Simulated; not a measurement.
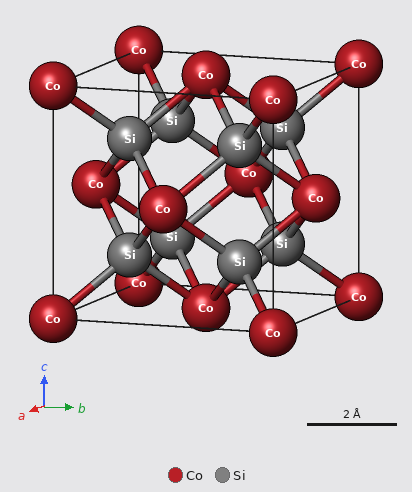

The structure (ball-and-stick view of the cell 4 times as large as that of the calculation, set on its symmetry axes, seen slightly off an axis). Near neighbours in the crystal (not all of them lie inside the picture): Co has 8 Si at 2.30 Å; Si has 4 Co at 2.30 Å.

Single-point calculation, with input and output: CoSi2

CoSi2 (Fm-3m, 3 atoms in the cell), computed with DFT PBEsol, scalar-relativistic, plane waves, PAW, PAW set soft_1, no spin polarisation.

The structure derives from an entry of the Crystallography Open Database.

## Output
```
Warning: [file] the record states the generating functional pbe (its physics header spells it `PBE`), which answers neither for hamiltonian.xc's functional nor for the pbesol family's — results may be inconsistent (PPs are generated against a specific XC)
Warning: [file] the record states the generating functional pbe (its physics header spells it `PBE`), which answers neither for hamiltonian.xc's functional nor for the pbesol family's — results may be inconsistent (PPs are generated against a specific XC)
Engine: dft, aarch64-unknown-linux-gnu
Pseudopotentials: kind: paw
Pseudopotential: Co, paw, valence charge 17, recommended cutoff 420 eV (normal), [file]
Pseudopotential: Si, paw, valence charge 4, recommended cutoff 420 eV (normal), [file]
Functional definition: PBEsol
  exchange = pbesol_x
  correlation = pbesol_c
Crystal: 3 atoms, lattice volume = 37.488 Å³
Basis set: ecut = 520 eV, 965 PW (Γ), exchange–correlation on 60×60×60 points (8 copies of the dense FFT grid, shifted against one another)
Bands: 17, of which v1, the nominal top of the filled ones, is band 13 counted from 1 (12 counted from 0)
Symmetry: 48 space group operations
Space group: Fm-3m (ITA 225), of the structure as read, at distance tolerance 3.3e-5 Å
k-points: 104 of 2744
Non-local potential: Co, projectors of the file, l = 0: 3, l = 1: 2, l = 2: 3, l = 3: 1
Non-local potential: Si, projectors of the file, l = 0: 2, l = 1: 2, l = 2: 1
PAW form: soft (Blöchl's): semilocal exchange-correlation on the pseudo side does not see the compensation charge
PAW frozen core: Co, regenerated for the run's functional, and the local potential with it (the file was generated under x = pbe(κ = 0.804, μ = 0.2195149727645171), c = pbe(β = 0.06672455060314922))
PAW frozen core: Si, regenerated for the run's functional, and the local potential with it (the file was generated under x = pbe(κ = 0.804, μ = 0.2195149727645171), c = pbe(β = 0.06672455060314922))
PAW one-centre angular grid: Co, 590 points (default); XC on 64 Gauss nodes
PAW one-centre angular grid: Si, 110 points (default); XC on 64 Gauss nodes
Initial density: superposition of atomic densities (chi_scale 0.1, normalization cell, long waves kept (reshape's long-wave potential 0.00 eV rms))
Initial wavefunctions: pseudopotential atomic-orbital guess
Functional: x = pbesol(κ = 0.804, μ = 0.12345679012345678), c = pbesol(β = 0.046)
SCF iter   1: F=—  HF=-6338.958186 eV  |F-HF|=—  |Δ(HF+E_count)|=         —  Δρ=1.38e-1  dr2=7.98e0  ethr=3.10e-3  ⟨swp⟩=5.2  Hψ=9060  notcnv=0
preconditioner: auto → Kerker (q_TF=auto, 2.550 Å⁻¹)  [metal: Δε(μ)=0.006 eV  Ē_g=8.901 eV  σ=0.150 eV  W_gap=0.02  n_scr=14 (ndim 8)  ℏωp=25.0 eV  f_vac=0.000  D(μ)=1.06/eV (n_scr^D=8)]
SCF iter   2: F=—  HF=-6338.225529 eV  |F-HF|=—  |Δ(HF+E_count)|=   7.33e-1  Δρ=5.95e-2  dr2=2.05e0  ethr=3.10e-3  ⟨swp⟩=2.7  Hψ=3679  notcnv=0  defer=37
SCF iter   3: F=—  HF=-6337.760278 eV  |F-HF|=—  |Δ(HF+E_count)|=   4.65e-1  Δρ=2.17e-2  dr2=2.40e-1  ethr=3.10e-3  ⟨swp⟩=2.2  Hψ=3076  notcnv=0  defer=37
SCF iter   4: F=—  HF=-6337.731711 eV  |F-HF|=—  |Δ(HF+E_count)|=   2.86e-2  Δρ=9.71e-3  dr2=2.54e-2  ethr=9.59e-4  ⟨swp⟩=2.0  Hψ=2947  notcnv=0  defer=35
SCF iter   5: F=—  HF=-6337.731181 eV  |F-HF|=—  |Δ(HF+E_count)|=   5.31e-4  Δρ=3.73e-3  dr2=6.36e-3  ethr=1.01e-4  ⟨swp⟩=1.2  Hψ=1870  notcnv=0  defer=35
SCF iter   6: F=—  HF=-6337.730336 eV  |F-HF|=—  |Δ(HF+E_count)|=   8.44e-4  Δρ=9.51e-4  dr2=5.41e-4  ethr=2.54e-5  ⟨swp⟩=1.1  Hψ=1761  notcnv=0  defer=35
SCF iter   7: F=—  HF=-6337.730307 eV  |F-HF|=—  |Δ(HF+E_count)|=   2.98e-5  Δρ=1.44e-4  dr2=1.39e-5  ethr=2.16e-6  ⟨swp⟩=2.2  Hψ=2605  notcnv=0  defer=35
SCF iter   8: F=—  HF=-6337.730306 eV  |F-HF|=—  |Δ(HF+E_count)|=   5.52e-7  Δρ=1.76e-5  dr2=1.89e-7  ethr=5.55e-8  ⟨swp⟩=2.1  Hψ=2206  notcnv=0  defer=35
SCF iter   9: F=-6337.730306 eV  HF=-6337.730306 eV  |F-HF|=2.45e-9  |Δ(HF+E_count)|=   1.40e-8  Δρ=3.19e-6  dr2=3.33e-9  ethr=4.00e-10  ⟨swp⟩=6.8  Hψ=8720  notcnv=0
SCF 1 converged in 9 iterations: F = -6337.730306 eV  dr2 = 3.33e-9
  greatest PAW one-centre occupation: 1.001 electrons in one spin orbital (limit 2), on the Co atom at site 0 (counted from 0), in its partial waves of l = 1
SCF converged after 9 iterations
Free energy (F): -6337.730306 eV
Harris-Foulkes:  -6337.730306 eV  (|F-HF|=2.45e-9)
Internal energy: -6337.719363 eV  (E = F + TS)
E sigma→0 (E₀):  -6337.724835 eV
Entropy (-TS):   -0.010943 eV (-3.648 meV/atom)
Fermi energy:    13.172481 eV
--- Per-component energies (eV) ---
  E_band       = -277.306276
  E_kinetic    = 385.883689
  E_local      = -3883.370698  (includes V_loc(G=0)·N_el)
  E_nonlocal   = 481.412665
  E_hartree    = 1761.126434
  E_xc         = -208.811287
  E_vxc        = -221.182923  (∫ρ·V_xc dr)
  E_paw        = -2536.831688  (= ΣΔE_a)
  E_vpaw       = -562.297382  (= ΣTr[D̂ρ^β])
  E_aug_tail   = -0.000059  (compensation charges beyond the density's cutoff)
  E_ewald      = -2337.379961
  E_core_change = 0.251541  (= ΣΔE_core)
  E_smearing   = -0.010943  (= −TS)
  E_closure    = 0.000000  (closes the sum)
  Σ components = -6337.730306   (vs F -6337.730306, Δ=0.00e0)
--- Forces (eV/Å), atoms counted from 1 ---
  atom   1  Co    -0.00000000     0.00000000     0.00000000
  atom   2  Si    -0.00000000     0.00000000     0.00000000
  atom   3  Si    -0.00000000    -0.00000000     0.00000000
  max |Σ_I F_I| component: 1.11e-16 eV/Å
--- Stress (GPa, compression-positive) ---
        0.012012       0.000000       0.000000
        0.000000       0.012012       0.000000
        0.000000      -0.000000       0.012012
  P = ⅓ Tr σ = 0.0120 GPa (0.120 kbar)
--- Band table (eV; the first three rows and the last of 104) ---
  k-point 0: bands = ["-81.3222", "-44.7867", "-44.7867", "-44.7867", "-0.1541", "8.9644", "8.9644", "8.9644", "11.1793", "11.1793", "14.1821", "16.5888", "16.5888", "16.5888", "16.7069", "16.7069", "16.7069"]
  k-point 1: bands = ["-81.3222", "-44.7868", "-44.7867", "-44.7867", "-0.0750", "8.7773", "8.9928", "8.9928", "11.1544", "11.1544", "14.2294", "15.3833", "15.9912", "15.9912", "17.3392", "17.3392", "17.9926"]
  k-point 2: bands = ["-81.3222", "-44.7873", "-44.7868", "-44.7868", "0.1612", "8.2612", "9.0728", "9.0728", "11.0947", "11.0947", "13.6833", "15.0377", "15.3578", "15.3578", "17.7022", "17.7022", "18.4062"]
  k-point 103: bands = ["-81.3221", "-44.7890", "-44.7886", "-44.7879", "4.7416", "5.2522", "6.6800", "7.3511", "10.6281", "10.9053", "11.1295", "11.6529", "12.4397", "16.3530", "17.5762", "18.4568", "20.4282"]
```

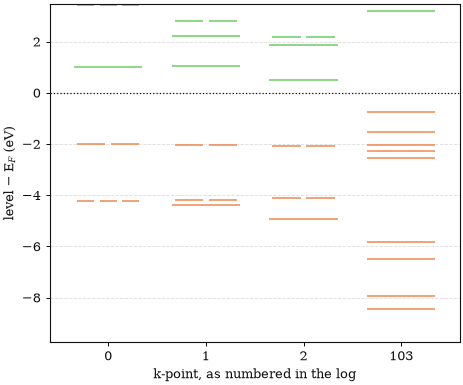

Kohn–Sham levels near the Fermi level (dotted) at the few k-points that the log prints; levels within 0.02 eV of each other stand side by side. The system is metallic on the full mesh.

This output came from the following input.

## Input
```yaml
crystal:
  lattice:
    - [0.0, 2.6563531747, 2.6563531747]
    - [2.6563531747, 0.0, 2.6563531747]
    - [2.6563531747, 2.6563531747, 0.0]
  atoms:
    - { symbol: Co, position: [0.0, 0.0, 0.0] }
    - { symbol: Si, position: [0.25, 0.25, 0.25] }
    - { symbol: Si, position: [0.75, 0.75, 0.75] }
basis:
  ecutwfc: 520.0
kpoints:
  mp_grid: { grid: [14, 14, 14] }
hamiltonian:
  xc: pbesol
  pseudopotentials: { kind: paw, paw: { folder: soft_1 } }
scf:
  occupations: { method: gaussian, width: 0.15 }
  lower_state_search: "off"
output:
  forces: true
  stress: true
  eigenvalues: true
```

Run as:
```bash
dft run input.yaml --threads 2 --pin off --max-ram 4096MiB --backend cpu --events-out ev --progress --plain --runs-dir out
```

## Summary

| quantity | value |
| --- | --- |
| outcome | converged |
| space group (tolerance 0.01 Å) | Fm-3m (225) |
| electrons treated | 25 |
| free energy | −6337.7303 eV |
| Fermi energy | 13.172 eV |
| gap on the k-point mesh | none (metallic) |
| pressure | 0.01 GPa |
| largest force (length of the vector) | under 0.001 eV/Å |
| hardware | 2 threads of Arm Neoverse N1, 98 GiB of memory available, shared host |
| wall time | 5 s (CPU time 9.2 s) |
| peak memory | 0.37 GiB |

The program warns: the PAW datasets were made with another functional. The run has no spin polarisation, so a magnetic state may lie lower.
